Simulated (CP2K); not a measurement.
# NEXAFS of carbon dioxide from linear-response TDDFT

Where do the core excitations of carbon dioxide lie (O K edge), and which settings decide that? Measured (photoion yield, calibrated to He-like N K-epsilon, reported in A new benchmark of soft X-ray transition energies of Ne, CO2, and SF6: paving a pathway towards ppm accuracy, pmc:8888507, 2022): O 1s → π* at 535.334 eV.

Program: CP2K 2026.2. Level of theory: linear-response TDDFT with core-valence separation, all-electron GAPW. Results are calculated unless marked as measured.

### Step 1. The starting structure

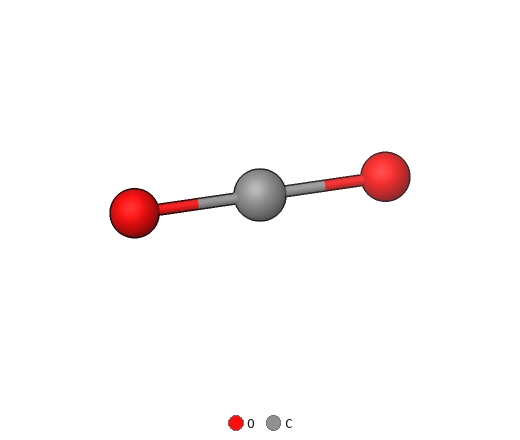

The starting structure, seen tilted (oxygen red, carbon grey).

Bond lengths: O1–C2 1.405 Å, C2–O3 1.405 Å. Angles: O1–C2–O3 180.0°.

### Step 2. Relaxing the start structure

The start structure is a rough guess, built from the bonding pattern.

Input file run.inp:

```
&GLOBAL
  PROJECT mol
  RUN_TYPE GEO_OPT
  PRINT_LEVEL LOW
&END GLOBAL
&MOTION
  &GEO_OPT
    OPTIMIZER BFGS
    MAX_ITER 60
    MAX_FORCE 6.0E-4
    MAX_DR 6.0E-3
    RMS_DR 3.0E-3
  &END GEO_OPT
&END MOTION
&FORCE_EVAL
  &DFT
    BASIS_SET_FILE_NAME BASIS_MOLOPT_UZH
    POTENTIAL_FILE_NAME POTENTIAL_UZH
    CHARGE 0
    &MGRID
      CUTOFF 320
      REL_CUTOFF 40
    &END MGRID
    &SCF
      EPS_SCF 1.0E-6
      MAX_SCF 60
    &END SCF
    &XC
      &XC_FUNCTIONAL PBE
      &END XC_FUNCTIONAL
    &END XC
  &END DFT
  &SUBSYS
    &CELL
      ABC 10 10 10
      PERIODIC XYZ
    &END CELL
    &TOPOLOGY
      &CENTER_COORDINATES
      &END CENTER_COORDINATES
    &END TOPOLOGY
    &COORD
      O    -1.403000    0.075500    0.000000
      C    -0.000000    0.000000    0.000000
      O     1.403000   -0.075500    0.000000
    &END COORD
    &KIND O
      BASIS_SET TZV2P-MOLOPT-PBE-GTH-q6
      POTENTIAL GTH-PBE-q6
    &END KIND
    &KIND C
      BASIS_SET TZV2P-MOLOPT-PBE-GTH-q4
      POTENTIAL GTH-PBE-q4
    &END KIND
  &END SUBSYS
&END FORCE_EVAL
```

The run is started by

```
$ OMP_NUM_THREADS=2 cp2k.psmp -i run.inp -o run.out
```

Numbers of over 12 decimals in the logs are rounded to 6 here.

What it wrote:

```text
 [... set-up and first SCF ...]
    45 DIIS/Diag.  0.64E-04    0.4     0.00000100       -37.6446920401 -3.06E-10
  *** SCF run converged in    45 steps ***
  Electronic density on regular grids:        -15.9999998716        0.0000001284
  Core density on regular grids:               15.9999999995       -0.0000000005
  Total charge density on r-space grids:        0.0000001279
  Total charge density g-space grids:           0.0000001279
  Overlap energy of the core charge distribution:               3.69038e-09
[...]
Total charge density on r-space grids:        0.0000001669
  Total charge density g-space grids:           0.0000001669
  Overlap energy of the core charge distribution:               2.05628e-06
  Self energy of the core charge distribution:                -96.415052
  Core Hamiltonian energy:                                     27.670486
  Hartree energy:                                              39.632289
  Exchange-correlation energy:                                 -8.647766
  Total energy:                                               -37.760041
 ENERGY| Total FORCE_EVAL ( QS ) energy [hartree]            -37.760041
```

Wall time 44 s (2 threads of Arm Neoverse V1, shared host); peak memory 0.59 GiB; 82 s of CPU time.

The optimisation converged. Bond lengths (Å): O1–C2 1.179, C2–O3 1.179.

### Step 3. O K edge, PBEh(45%), aug-cc-pVTZ

One atom of each bonding pattern is excited: O1 (bonded to C), counted 2 times.

Input file run.inp:

```
&GLOBAL
  PROJECT mol
  RUN_TYPE ENERGY
  PRINT_LEVEL LOW
&END GLOBAL
&FORCE_EVAL
  &DFT
    BASIS_SET_FILE_NAME EMSL_BASIS_SETS
    POTENTIAL_FILE_NAME POTENTIAL
    AUTO_BASIS RI_XAS MEDIUM
    CHARGE 0
    &MGRID
      CUTOFF 300
      REL_CUTOFF 50
      NGRIDS 5
    &END MGRID
    &QS
      METHOD GAPW
    &END QS
    &POISSON
      PERIODIC NONE
      PSOLVER WAVELET
    &END POISSON
    &SCF
      SCF_GUESS ATOMIC
      EPS_SCF 1.0E-07
      MAX_SCF 60
    &END SCF
    &XC
      &XC_FUNCTIONAL
        &HYB_GGA_XC_PBEH
          _BETA 0.45
        &END HYB_GGA_XC_PBEH
      &END XC_FUNCTIONAL
      &HF
        FRACTION 0.45
        &MEMORY
          MAX_MEMORY 3600
        &END MEMORY
      &END HF
    &END XC
    &XAS_TDP
      &DONOR_STATES
        DEFINE_EXCITED BY_INDEX
        ATOM_LIST 1
        STATE_TYPES 1s
        N_SEARCH 3
        LOCALIZE
      &END DONOR_STATES
      TAMM_DANCOFF T
      N_EXCITED 30
      GRID O 150 200
      &KERNEL
        RI_REGION 3
        &XC_FUNCTIONAL
          &HYB_GGA_XC_PBEH
            _BETA 0.45
          &END HYB_GGA_XC_PBEH
        &END XC_FUNCTIONAL
        &EXACT_EXCHANGE
          FRACTION 0.45
        &END EXACT_EXCHANGE
      &END KERNEL
    &END XAS_TDP
    &LOCALIZE
    &END LOCALIZE
  &END DFT
  &SUBSYS
    &CELL
      ABC 11 11 11
      PERIODIC NONE
    &END CELL
    &TOPOLOGY
      &CENTER_COORDINATES
      &END CENTER_COORDINATES
    &END TOPOLOGY
    &COORD
      O    -1.175469    0.090756    0.000000
      C    -0.000000    0.000005   -0.000000
      O     1.175469   -0.090761    0.000000
    &END COORD
    &KIND O
      BASIS_SET aug-cc-pVTZ
      POTENTIAL ALL
    &END KIND
    &KIND C
      BASIS_SET aug-cc-pVTZ
      POTENTIAL ALL
    &END KIND
  &END SUBSYS
&END FORCE_EVAL
```

What it wrote:

```text
[banner, memory and clock lines left out]
 [... set-up lines ...]
 [... banner ...]
 TOTAL NUMBERS AND MAXIMUM NUMBERS
  Total number of            - Atomic kinds:                                   2
                             - Atoms:                                          3
                             - Shell sets:                                    39
                             - Shells:                                        42
                             - Primitive Cartesian functions:                 66
                             - Cartesian basis functions:                    165
                             - Spherical basis functions:                    138
  Maximum angular momentum of the orbital basis functions:                     3
 SCF PARAMETERS         Density guess:                                    ATOMIC
                        max_scf:                                              60
                        max_scf_history:                                       0
                        max_diis:                                              4
                        eps_scf:                                        1.00E-07
                        eps_scf_history:                                0.00E+00
                        eps_diis:                                       1.00E-01
                        eps_eigval:                                     1.00E-05
                        level_shift [a.u.]:                             0.000000
                        Mixing method:                           DIRECT_P_MIXING
                        No outer SCF
 Extrapolation method: initial_guess
 Number of electrons:                                                         22
 Number of occupied orbitals:                                                 11
 Number of molecular orbitals:                                                11
 Number of orbital functions:                                                138
 Number of independent orbital functions:                                    138
 SCF WAVEFUNCTION OPTIMIZATION
  Step     Update method      Time    Convergence         Total energy    Change
     1 P_Mix/Diag. 0.40E+00    7.2     0.28736538      -188.9096730156 -1.89E+02
     2 P_Mix/Diag. 0.40E+00    1.4     0.15924189      -188.6559910543  2.54E-01
     3 P_Mix/Diag. 0.40E+00    1.4     0.10037333      -188.5479911580  1.08E-01
     4 P_Mix/Diag. 0.40E+00    1.4     0.06324166      -188.4994507308  4.85E-02
     5 DIIS/Diag.  0.72E-02    1.4     0.04345023      -188.4762985989  2.32E-02
     6 DIIS/Diag.  0.12E-02    1.3     0.00029891      -188.4503222369  2.60E-02
     7 DIIS/Diag.  0.16E-02    1.3     0.00084349      -188.4503201481  2.09E-06
     8 DIIS/Diag.  0.45E-03    1.3     0.00018658      -188.4503243539 -4.21E-06
     9 DIIS/Diag.  0.22E-03    1.4     0.00009439      -188.4503245060 -1.52E-07
    10 DIIS/Diag.  0.24E-04    1.3     0.00000374      -188.4503245357 -2.96E-08
    11 DIIS/Diag.  0.38E-05    1.3     0.00000129      -188.4503245359 -2.15E-10
    12 DIIS/Diag.  0.12E-05    1.3     0.00000031      -188.4503245359 -9.92E-12
    13 DIIS/Diag.  0.11E-06    1.4     0.00000003      -188.4503245359 -1.14E-12
  *** SCF run converged in    13 steps ***
  Electronic density on regular grids:        -16.0941095061        5.9058904939
  Core density on regular grids:               22.0000000000        0.0000000000
  Hard and soft densities (Lebedev):         -113.4855405251     -107.5796509652
  Total Rho_soft + Rho1_hard - Rho1_soft      -21.9999990660
  Total charge density (r-space):               0.0000009340
  Total Rho_soft + Rho0_soft (g-space):         0.0000006775
  Overlap energy of the core charge distribution:               8.2222e-06
  Self energy of the core charge distribution:               -174.932987
  Core Hamiltonian energy:                                    -20.507262
  Hartree energy:                                              33.583227
  Exchange-correlation energy:                                 -5.045281
  Hartree-Fock Exchange energy:                                -9.701527
  GAPW| Exc from hard and soft atomic rho1:                    -7.568890
  GAPW| local Eh = 1 center integrals:                         -4.277614
  Total energy:                                              -188.450325
  !===========================================================================!
  !                              XAS TDP                                      !
  !    Starting TDDFPT driven X-rays absorption spectroscopy calculations     !
  !===========================================================================!
  # Create and initialize the XAS_TDP environment
 LOCALIZE| The spread relative to a set of orbitals is computed
 LOCALIZE| Orbitals to be localized: Those with index between          1 and        3
 LOCALIZE| Spread defined by the Berry phase operator
 LOCALIZE| Optimal unitary transformation generated by Jacobi algorithm
  XAS_TDP| Reference calculation: Restricted Closed-Shell Kohn-Sham
  XAS_TDP| Tamm-Dancoff Approximation (TDA): On
  XAS_TDP| Transition Dipole Representation: VELOCITY
  XAS_TDP| EPS_PGF_XAS: 1.0E-05 (= EPS_PGF_ORB)
  XAS_TDP| EPS_FILTER: 1.0E-10
  XAS_TDP| Radial Grid(s) Info: Kind,  na,  nr
                                   O, 150, 200
  XAS_TDP| RI Region's Radius:  3.00 Ang
  XAS_TDP| XC Kernel Functional(s) used for the kernel:
 [... set-up lines ...]
  XAS_TDP| Exact Exchange Kernel: Yes
  EXACT_EXCHANGE| Scale: 0.450
  EXACT_EXCHANGE| Potential : Coulomb
  EXACT_EXCHANGE| EPS_SCREENING: 1.0E-08
  XAS_TDP| Overlap matrix occupation:  1.00
  # Localizing core orbitals for better identification
    Spread Functional     sum_in -w_i ln(|z_in|^2)    sum_in w_i(1-|z_in|^2)
                          sum_in w_i(1-|z_in|^2)/n
    Initial Spread (Berry) :                10.9742801829        8.7199427998
                                             2.9066475999
    Localization by iterative Jacobi rotation
    Localization  for spin   1 converged in      1 iterations
    Spread Functional     sum_in -w_i ln(|z_in|^2)    sum_in w_i(1-|z_in|^2)
                          sum_in w_i(1-|z_in|^2)/n
    Total Spread (Berry) :                   0.2057058161        0.2054705791
                                             0.0684901930
  # Diagonalize localized MOs wrt the KS matrix in the subspace of each excited
    atom for better donor state identification.
  # Assign the relevant subset of the    3  lowest energy MOs to excited atoms
                    Associated    Associated        Distance to   MO spread (Ang^2)
  Spin  MO index    atom index     atom kind    MO center (Ang)   -w_i ln(|z_ij|^2)
     1         1             1             O          1.785E-04           1.499E-02
  # Integrating the xc kernel on the atomic grids ...
      Excited atom, natoms in RI_REGION:
                 1                    3
  # Computing the RI 3-center Coulomb integrals ...
  # Computing the RI 3-center Exchange integrals for batch    1(/   1) of 1 atoms of kind: O
  # Start of calculations for donor state of type 1s for atom   1 of kind O
    The following localized MO(s) have been associated with the donor state(s)
    based on the overlap with the components of a minimal STO basis:
                                             Spin   MO index     overlap(sum)
                                                1          1          1.00070
    The next best overlap for spin 1 is 0.00000 for MO with index    1
    Mulliken population analysis retricted to the associated MO(s) yields:
                                                  Spin  MO index     charge
                                                     1         1      1.001
    Calculations done:
    First singlet XAS excitation energy (eV):                530.549972
  !===========================================================================!
  !     End of TDDFPT driven X-rays absorption spectroscopy calculations      !
  !===========================================================================!
 ENERGY| Total FORCE_EVAL ( QS ) energy [hartree]           -188.450325
```

The job ended after 30 s (2 threads; peak memory 1.4 GiB; 50 s of CPU time).

138 basis functions. The leading line of an atom is its first one with 35 % of the strongest within 2.5 eV of its lowest line over the strength cut. The first lines with a strength over 0.0015, states within 0.01 eV together:

| atom | energy (eV) | states | strength, one atom |
| --- | --- | --- | --- |
| O1 (bonded to C), 2 alike | 530.55 | 2 | 0.0724 |
|  | 531.84 | 1 | 0.0128 |
|  | 534.51 | 1 | 0.0102 |
|  | 535.53 | 1 | 0.0094 |
|  | 536.69 | 3 | 0.0050 |
|  | 538.58 | 2 | 0.0048 |
|  | 539.00 | 1 | 0.0106 |

On this uncorrected scale the thresholds (GW2X ionisation energy less its shift, from the run below) lie at O1 535.2 eV; lines above them are discretised continuum.

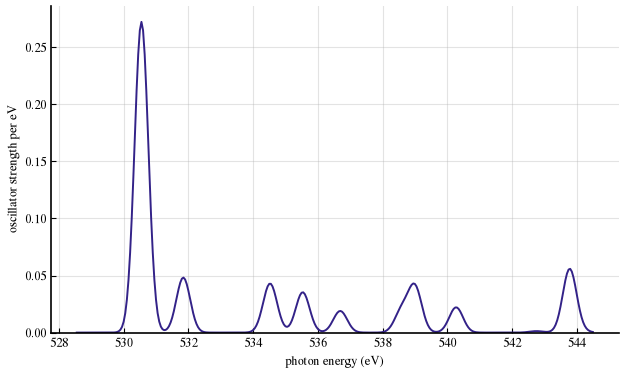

The O K spectrum of all atoms, Gaussian full width 0.5 eV.

### Step 4. GW2X correction, O K edge

Changed: GW2X switched on. The orbitals of the earlier run with this functional and basis are copied in, so most of the SCF is skipped.

Changes to run.inp since step 3:

```diff
@@ -24,3 +24,3 @@
     &SCF
-      SCF_GUESS ATOMIC
+      SCF_GUESS RESTART
       EPS_SCF 1.0E-07
@@ -63,2 +63,4 @@
       &END KERNEL
+      &GW2X
+      &END GW2X
     &END XAS_TDP
```

What it wrote:

```text
 [... SCF ...]
 Total energy:                                              -188.450325
 [...]
  # Start of calculations for donor state of type 1s for atom   1 of kind O
    The following localized MO(s) have been associated with the donor state(s)
    based on the overlap with the components of a minimal STO basis:
                                             Spin   MO index     overlap(sum)
                                                1          1          1.00070
    The next best overlap for spin 1 is 0.00000 for MO with index    1
    Mulliken population analysis retricted to the associated MO(s) yields:
                                                  Spin  MO index     charge
                                                     1         1      1.001
    - GW2X correction for donor MO with spin  1 and MO index    1:
                             iteration                convergence (eV)
                                     1                       17.784363
                                     2                        5.276409
                                     3                        0.152639
                                     4                        0.000103
      Final GW2X shift for this donor MO (eV):   3.297284
    Calculations done:
    First singlet XAS excitation energy (eV):                533.847263
    Ionization potentials for XPS (GW2X):                    538.497803
  !===========================================================================!
  !     End of TDDFPT driven X-rays absorption spectroscopy calculations      !
  !===========================================================================!
 ENERGY| Total FORCE_EVAL ( QS ) energy [hartree]           -187.693575
```

It took 14 s on 2 threads; peak memory 1.4 GiB; 23 s of CPU time.

The closing ENERGY line (-187.694 Ha) differs from the SCF total energy (-188.450 Ha); it is printed after the GW2X step and isn't used here.

Against PBEh(45%) in aug-cc-pVTZ, the leading line moves by +3.30 eV, to 533.85 eV.

| atom | GW2X shift (eV) | core ionisation energy (eV) | leading line (eV) | term value (eV) |
| --- | --- | --- | --- | --- |
| O1 | 3.30 | 538.50 | 533.85 | 4.65 |

### Step 5. Another functional, O K edge

Changed: functional from PBEh(45%) to BHandHLYP.

Changes to run.inp since step 3:

```diff
@@ -30,8 +30,7 @@
       &XC_FUNCTIONAL
-        &HYB_GGA_XC_PBEH
-          _BETA 0.45
-        &END HYB_GGA_XC_PBEH
+        &HYB_GGA_XC_BHANDHLYP
+        &END HYB_GGA_XC_BHANDHLYP
       &END XC_FUNCTIONAL
       &HF
-        FRACTION 0.45
+        FRACTION 0.5
         &MEMORY
@@ -55,8 +54,7 @@
         &XC_FUNCTIONAL
-          &HYB_GGA_XC_PBEH
-            _BETA 0.45
-          &END HYB_GGA_XC_PBEH
+          &HYB_GGA_XC_BHANDHLYP
+          &END HYB_GGA_XC_BHANDHLYP
         &END XC_FUNCTIONAL
         &EXACT_EXCHANGE
-          FRACTION 0.45
+          FRACTION 0.5
         &END EXACT_EXCHANGE
```

What it wrote:

```text
 [... SCF ...]
 Total energy:                                              -188.559883
 [...]
  # Start of calculations for donor state of type 1s for atom   1 of kind O
    The following localized MO(s) have been associated with the donor state(s)
    based on the overlap with the components of a minimal STO basis:
                                             Spin   MO index     overlap(sum)
                                                1          1          1.00065
    The next best overlap for spin 1 is 0.00000 for MO with index    1
    Mulliken population analysis retricted to the associated MO(s) yields:
                                                  Spin  MO index     charge
                                                     1         1      1.001
    Calculations done:
    First singlet XAS excitation energy (eV):                533.057949
  !===========================================================================!
  !     End of TDDFPT driven X-rays absorption spectroscopy calculations      !
  !===========================================================================!
 ENERGY| Total FORCE_EVAL ( QS ) energy [hartree]           -188.559883
```

Run time: 29 s. Hardware: 2 threads; peak memory 1.4 GiB.

Against PBEh(45%) in aug-cc-pVTZ, the leading line moves by +2.51 eV, to 533.06 eV; the strength of O1's goes from 0.0724 to 0.0770.

### Step 6. Another functional, O K edge

Changed: functional from PBEh(45%) to PBE.

Changes to run.inp since step 3:

```diff
@@ -30,12 +30,5 @@
       &XC_FUNCTIONAL
-        &HYB_GGA_XC_PBEH
-          _BETA 0.45
-        &END HYB_GGA_XC_PBEH
+        &PBE
+        &END PBE
       &END XC_FUNCTIONAL
-      &HF
-        FRACTION 0.45
-        &MEMORY
-          MAX_MEMORY 3600
-        &END MEMORY
-      &END HF
     &END XC
@@ -55,9 +48,5 @@
         &XC_FUNCTIONAL
-          &HYB_GGA_XC_PBEH
-            _BETA 0.45
-          &END HYB_GGA_XC_PBEH
+          &PBE
+          &END PBE
         &END XC_FUNCTIONAL
-        &EXACT_EXCHANGE
-          FRACTION 0.45
-        &END EXACT_EXCHANGE
       &END KERNEL
```

What it wrote:

```text
 [... SCF ...]
 Total energy:                                              -188.472544
 [...]
  # Start of calculations for donor state of type 1s for atom   1 of kind O
    The following localized MO(s) have been associated with the donor state(s)
    based on the overlap with the components of a minimal STO basis:
                                             Spin   MO index     overlap(sum)
                                                1          1          1.00226
    The next best overlap for spin 1 is 0.00000 for MO with index    1
    Mulliken population analysis retricted to the associated MO(s) yields:
                                                  Spin  MO index     charge
                                                     1         1      1.003
    Calculations done:
    First singlet XAS excitation energy (eV):                511.894468
  !===========================================================================!
  !     End of TDDFPT driven X-rays absorption spectroscopy calculations      !
  !===========================================================================!
 ENERGY| Total FORCE_EVAL ( QS ) energy [hartree]           -188.472544
```

Elapsed: 20 s, on 2 threads; peak memory 0.94 GiB.

For O1 the rule picks another line of the list in the two runs, so no shift is given.

(Continued in part 2 of 2.)

[Banner, clock and machine lines of the logs are left out without a mark of their own.]

[Logs are printed without paths, hosts, clocks, repeated set-up lines and the standing remarks that a program may print on its own settings, such as how far it seeks lower states.]

[Hosts, paths, dates, database ids (printed as entryN), source tags and the programs' standing remarks are cut or masked in the printed files.]
